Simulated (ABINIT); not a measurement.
Dielectric calculation of HfO2 (part 1 of 3)

The run: dielectric calculation of HfO2 (P4₂/nmc, 6 atoms in the cell). Method and program: Kohn-Sham DFT of a periodic cell, PBE, PseudoDojo NC SR PBE v0.4.1 standard, no spin polarisation (ABINIT 10.8.3).

The structure derives from a Materials Project entry.

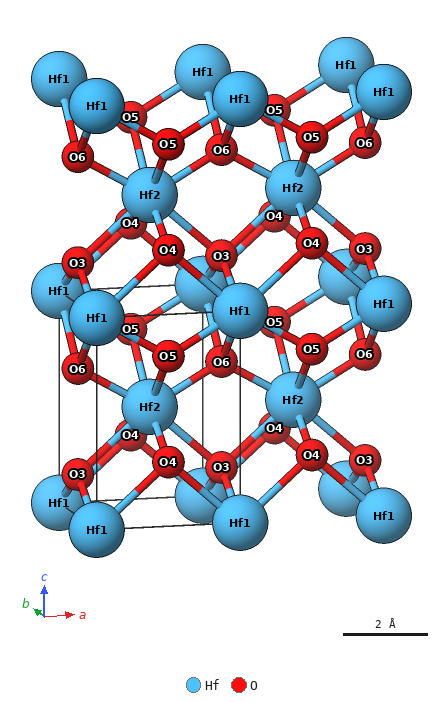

Fig. 1: The structure (ball-and-stick view of the cell of the calculation, repeated 2 × 1 × 2, seen slightly off an axis; atoms are numbered from 1 in the order of the input). An atom can appear more than once, as a periodic image.

## Input file
```
# Datasets
ndtset 3

# Pseudopotentials
pp_dirpath "./"
pseudos "Hf.upf, O.upf"

# Structure
acell 3*1.0
rprim
     6.7236820798     0.0000000000     0.0000000000
     0.0000000000     6.7236820798     0.0000000000
     0.0000000000     0.0000000000     9.7734012415
ntypat 2
znucl 72 8
natom 6
typat 1 1 2 2 2 2
xred
            0.0            0.0            0.0
            1/2            1/2            1/2
            0.0            1/2   0.1972078800
            1/2            0.0   0.3027921200
            1/2            0.0   0.8027921200
            0.0            1/2   0.6972078800

# Plane-wave basis
ecut 35.0

# k points
ngkpt 6 6 4
nshiftk 1
shiftk 0.5 0.5 0.5

# Exchange and correlation
ixc 11

# Bands and occupations
nband 24
occopt 1

# SCF cycle
nstep 80
diemac 6.0

# Output
prteig 0
prtebands 0
prtwf 0
prtden 0
prtpot 0

# Dataset 1: ground state
kptopt1 1
tolvrs1 1.0e-15
prtwf1 1

# Dataset 2: derivatives of the wave functions by k
iscf2 -3
rfelfd2 2
rfdir2 1 1 1
getwfk2 1
kptopt2 2
nqpt2 1
qpt2 0.0 0.0 0.0
tolwfr2 1.0e-18
prtwf2 1

# Dataset 3: response at q = 0 to electric field
rfelfd3 3
rfdir3 1 1 1
getwfk3 1
getddk3 2
kptopt3 2
nqpt3 1
qpt3 0.0 0.0 0.0
tolvrs3 1.0e-9
```

## File mrgddb.in
```
merged_DDB
HfO2
2
runo_DS1_DDB
runo_DS3_DDB
```

## File anaddb.abi
```
ddb_filepath "merged_DDB"
output_file "anaddb.abo"
outdata_prefix "ana"
asr 1
chneut 1
dipdip 1
dieflag 2
enunit 0
```

Run on 4 threads of Arm Neoverse V1, 24 GiB of memory available, shared host.

Command:
```bash
mpirun --bind-to none -np 4 abinit run.abi > log 2>&1
mrgddb < mrgddb.in > mrgddb.log 2>&1
anaddb anaddb.abi > anaddb.log 2>&1
```

## What the program printed
```
.Version 10.8.3 of ABINIT
 DATASET    1 : space group P4_2/n m c (#137); Bravais tP (primitive tetrag.)
================================================================================
 Values of the parameters that define the memory need for DATASET  1.
     intxc =       0    ionmov =       0      iscf =       7    lmnmax =       8
     lnmax =       8     mgfft =      54  mpssoang =       4    mqgrid =    3001
     natom =       6  nloc_mem =       1    nspden =       1   nspinor =       1
    nsppol =       1      nsym =      16    n1xccc =    2501    ntypat =       2
    occopt =       1   xclevel =       2
       mpw =        4388          nfft =       69984          nkpt =          12
================================================================================
================================================================================

 DATASET    2 : space group P4_2/n m c (#137); Bravais tP (primitive tetrag.)
================================================================================
 Values of the parameters that define the memory need for DATASET  2 (RF).
     intxc =       0      iscf =      -3    lmnmax =       8     lnmax =       8
     mgfft =      54  mpssoang =       4    mqgrid =    3001     natom =       6
  nloc_mem =       1    nspden =       1   nspinor =       1    nsppol =       1
      nsym =      16    n1xccc =    2501    ntypat =       2    occopt =       1
   xclevel =       2
      nfft =       69984          nkpt =          72
================================================================================
================================================================================

 DATASET    3 : space group P4_2/n m c (#137); Bravais tP (primitive tetrag.)
================================================================================
 Values of the parameters that define the memory need for DATASET  3 (RF).
     intxc =       0      iscf =       7    lmnmax =       8     lnmax =       8
     mgfft =      54  mpssoang =       4    mqgrid =    3001     natom =       6
  nloc_mem =       1    nspden =       1   nspinor =       1    nsppol =       1
      nsym =      16    n1xccc =    2501    ntypat =       2    occopt =       1
   xclevel =       2
      nfft =       69984          nkpt =          72
================================================================================
================================================================================

--------------------------------------------------------------------------------
------------- Echo of variables that govern the present computation ------------
--------------------------------------------------------------------------------
 -outvars: echo values of preprocessed input variables --------
            acell      1.0000000000E+00  1.0000000000E+00  1.0000000000E+00 Bohr
              amu      1.78490000E+02  1.59994000E+01
           diemac      6.00000000E+00
             ecut      3.50000000E+01 Hartree
           getddk1          0
           getddk2          0
           getddk3          2
           getwfk1          0
           getwfk2          1
           getwfk3          1
             iscf1          7
             iscf2         -3
             iscf3          7
              ixc          11
           jdtset        1    2    3
                       outvar_i_n : Printing only first  50 k-points.
           kptopt1          1
           kptopt2          2
           kptopt3          2
         kptrlatt        6    0    0      0    6    0      0    0    4
          kptrlen      3.90936050E+01
            natom           6
            nband1         24
            nband2         24
            nband3         24
           ndtset           3
            ngfft          36      36      54
             nkpt1         12
             nkpt2         72
             nkpt3         72
             nqpt1          0
             nqpt2          1
             nqpt3          1
            nstep          80
             nsym          16
           ntypat           2
        optdriver1          0
        optdriver2          1
        optdriver3          1
           prtden           0
        prtebands           0
           prteig           0
            prtwf1          1
            prtwf2          1
            prtwf3          0
           rfelfd1          0
           rfelfd2          2
           rfelfd3          3
            rprim      6.7236820798E+00  0.0000000000E+00  0.0000000000E+00
                       0.0000000000E+00  6.7236820798E+00  0.0000000000E+00
                       0.0000000000E+00  0.0000000000E+00  9.7734012415E+00
           shiftk      5.00000000E-01  5.00000000E-01  5.00000000E-01
          spgroup         137
           tolvrs1     1.00000000E-15
           tolvrs2     0.00000000E+00
           tolvrs3     1.00000000E-09
           tolwfr1     0.00000000E+00
           tolwfr2     1.00000000E-18
           tolwfr3     0.00000000E+00
            typat      1  1  2  2  2  2
                       outvars : Printing only first  50 k-points.
           xangst      0.0000000000E+00  0.0000000000E+00  0.0000000000E+00
                       1.7790096638E+00  1.7790096638E+00  2.5859306033E+00
                       0.0000000000E+00  1.7790096638E+00  1.0199317842E+00
                       1.7790096638E+00  0.0000000000E+00  1.5659988191E+00
                       1.7790096638E+00  0.0000000000E+00  4.1519294223E+00
                       0.0000000000E+00  1.7790096638E+00  3.6058623874E+00
            xcart      0.0000000000E+00  0.0000000000E+00  0.0000000000E+00
                       3.3618410399E+00  3.3618410399E+00  4.8867006208E+00
                       0.0000000000E+00  3.3618410399E+00  1.9273917392E+00
                       3.3618410399E+00  0.0000000000E+00  2.9593088815E+00
                       3.3618410399E+00  0.0000000000E+00  7.8460095023E+00
                       0.0000000000E+00  3.3618410399E+00  6.8140923600E+00
             xred      0.0000000000E+00  0.0000000000E+00  0.0000000000E+00
                       5.0000000000E-01  5.0000000000E-01  5.0000000000E-01
                       0.0000000000E+00  5.0000000000E-01  1.9720788000E-01
                       5.0000000000E-01  0.0000000000E+00  3.0279212000E-01
                       5.0000000000E-01  0.0000000000E+00  8.0279212000E-01
                       0.0000000000E+00  5.0000000000E-01  6.9720788000E-01
            znucl       72.00000    8.00000

================================================================================

 chkinp: Checking input parameters for consistency, jdtset=   1.

 chkinp: Checking input parameters for consistency, jdtset=   2.

 chkinp: Checking input parameters for consistency, jdtset=   3.

================================================================================
== DATASET  1 ==================================================================

--- !DatasetInfo
iteration_state: {dtset: 1, }
dimensions: {natom: 6, nkpt: 12, mband: 24, nsppol: 1, nspinor: 1, nspden: 1, mpw: 4388, }
cutoff_energies: {ecut:  35.0, pawecutdg:  -1.0, }
electrons: {nelect:   4.80000000E+01, charge:   0.00000000E+00, occopt:   1.00000000E+00, tsmear:   1.00000000E-02, }
meta: {optdriver: 0, ionmov: 0, optcell: 0, iscf: 7, paral_kgb: 0, }
...

 Exchange-correlation functional for the present dataset will be:
  GGA: Perdew-Burke-Ernzerhof functional - ixc=11
  J.P.Perdew, K.Burke, M.Ernzerhof, PRL 77, 3865 (1996)

 Real(R)+Recip(G) space primitive vectors, cartesian coordinates (Bohr,Bohr^-1):
 R(1)=  6.7236821  0.0000000  0.0000000  G(1)=  0.1487280  0.0000000  0.0000000
 R(2)=  0.0000000  6.7236821  0.0000000  G(2)=  0.0000000  0.1487280  0.0000000
 R(3)=  0.0000000  0.0000000  9.7734012  G(3)=  0.0000000  0.0000000  0.1023185
 Unit cell volume ucvol=  4.4183495E+02 bohr^3
 Angles (23,13,12)=  9.00000000E+01  9.00000000E+01  9.00000000E+01 degrees

 getcut: wavevector=  0.0000  0.0000  0.0000  ngfft=  36  36  54
         ecut(hartree)=     35.000   => boxcut(ratio)=   2.01046

--- Pseudopotential description ------------------------------------------------
- pspini: atom type   1  psp file is ./Hf.upf
  72.00000  12.00000  171031                  znucl, zion, pspdat
12 -101130 3 -1 1656                          pspcod,pspxc,lmax,lloc,mmax
     nproj     2     2     2     2

- pspini: atom type   2  psp file is ./O.upf
   8.00000   6.00000  171031                  znucl, zion, pspdat
12 -101130 2 -1 936                           pspcod,pspxc,lmax,lloc,mmax
     nproj     2     2     1     0

   3.29617951E+03                                ecore*ucvol(ha*bohr**3)
--------------------------------------------------------------------------------

================================================================================

--- !BeginCycle
iteration_state: {dtset: 1, }
solver: {iscf: 7, nstep: 80, nline: 4, wfoptalg: 0, }
tolerances: {tolvrs: 1.00E-15, }
...

     iter   Etot(hartree)      deltaE(h)  residm     vres2
 ETOT  1  -178.81957723420    -1.788E+02 2.753E-01 9.808E+02
 ETOT  2  -178.71439075948     1.052E-01 4.674E-03 1.522E+03
 ETOT  3  -179.39773865640    -6.833E-01 2.521E-03 4.767E+01
 ETOT  4  -179.41345870078    -1.572E-02 4.083E-05 4.886E+00
 ETOT  5  -179.41525879513    -1.800E-03 5.485E-06 4.804E-03
 ETOT  6  -179.41526254705    -3.752E-06 4.921E-08 1.383E-04
 ETOT  7  -179.41526256948    -2.244E-08 1.081E-09 1.389E-05
 ETOT  8  -179.41526257410    -4.613E-09 1.309E-10 1.459E-06
 ETOT  9  -179.41526257442    -3.265E-10 2.884E-12 1.325E-08
 ETOT 10  -179.41526257442     3.780E-12 5.596E-14 1.557E-10
 ETOT 11  -179.41526257442    -4.349E-12 2.359E-15 4.182E-12
 ETOT 12  -179.41526257442     1.961E-12 9.524E-17 4.821E-14
 ETOT 13  -179.41526257442    -4.007E-12 3.245E-18 3.062E-16

 At SCF step   13       vres2   =  3.06E-16 < tolvrs=  1.00E-15 =>converged.

 Cartesian components of stress tensor (hartree/bohr^3)
  sigma(1 1)= -2.01359590E-04  sigma(3 2)=  0.00000000E+00
  sigma(2 2)= -2.01359590E-04  sigma(3 1)=  0.00000000E+00
  sigma(3 3)= -1.81831545E-04  sigma(2 1)=  0.00000000E+00

--- !ResultsGS
iteration_state: {dtset: 1, }
comment   : Summary of ground state results
lattice_vectors:
- [  6.7236821,   0.0000000,   0.0000000, ]
- [  0.0000000,   6.7236821,   0.0000000, ]
- [  0.0000000,   0.0000000,   9.7734012, ]
lattice_lengths: [   6.72368,    6.72368,    9.77340, ]
lattice_angles: [ 90.000,  90.000,  90.000, ] # degrees, (23, 13, 12)
lattice_volume:   4.4183495E+02
convergence: {deltae: -4.007E-12, res2:  3.062E-16, residm:  3.245E-18, diffor: null, }
etotal    :  -1.79415263E+02
entropy   :   0.00000000E+00
fermie    :   2.66274457E-01
cartesian_stress_tensor: # hartree/bohr^3
- [ -2.01359590E-04,   0.00000000E+00,   0.00000000E+00, ]
- [  0.00000000E+00,  -2.01359590E-04,   0.00000000E+00, ]
- [  0.00000000E+00,   0.00000000E+00,  -1.81831545E-04, ]
pressure_GPa:   5.7327E+00
xred      :
- [  0.0000E+00,   0.0000E+00,   0.0000E+00, Hf]
- [  5.0000E-01,   5.0000E-01,   5.0000E-01, Hf]
- [  0.0000E+00,   5.0000E-01,   1.9721E-01,  O]
- [  5.0000E-01,   0.0000E+00,   3.0279E-01,  O]
- [  5.0000E-01,   0.0000E+00,   8.0279E-01,  O]
- [  0.0000E+00,   5.0000E-01,   6.9721E-01,  O]
cartesian_forces: # hartree/bohr
- [ -0.00000000E+00,  -0.00000000E+00,   3.61400724E-20, ]
- [ -0.00000000E+00,  -0.00000000E+00,   3.61400724E-20, ]
- [ -0.00000000E+00,  -0.00000000E+00,   1.26266901E-03, ]
- [ -0.00000000E+00,  -0.00000000E+00,  -1.26266901E-03, ]
- [ -0.00000000E+00,  -0.00000000E+00,  -1.26266901E-03, ]
- [ -0.00000000E+00,  -0.00000000E+00,   1.26266901E-03, ]
force_length_stats: {min:   3.61400724E-20, max:   1.26266901E-03, mean:   8.41779340E-04, }
...

 Integrated electronic density in atomic spheres:
```

Time and hardware: the ABINIT run behind this (6 atoms in its input) took 7.8 min of wall time on 4 MPI ranks of Arm Neoverse V1. The machine was shared with other jobs.
